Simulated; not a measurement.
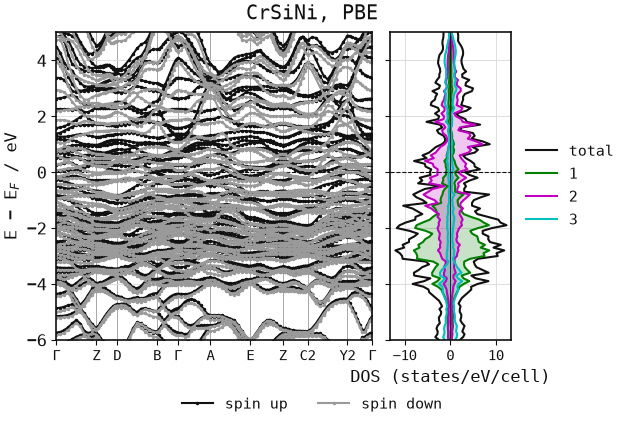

Band structure and density of states. Energies are counted from the Fermi level. The path runs straight from each named point to the next. The partial curves are projected on Löwdin-orthogonalised atomic shells. Spin-down states are drawn negative.

Calculation on CrSiNi, space group Pm, 12 atoms in the cell; a = 5.81 Å, b = 3.63 Å, c = 6.89 Å, α = 90.00°, β = 90.25°, γ = 90.00°.

Computed with an electronic-structure code: DFT PBE, scalar-relativistic, plane waves, PAW, spin-polarised, 8×10×6 k mesh, 420 eV cutoff.

Question: The numbered curves are projections. Which is which? The candidates: Cr 3d, Ni 3d, Si 3p.

Answer: 1 is Ni 3d; 2 is Cr 3d; 3 is Si 3p.

Question: Metal, semiconductor or insulator?

Answer: A metal: bands cross the Fermi level along this path.

The run behind this (12 atoms in its input, 3 SCF iterations) took 2.8 min of wall time on 4 threads of AMD EPYC 9R45 (Zen 5), with a peak memory of 3.8 GiB. The host was shared, so the time is rough. The program was a development build.
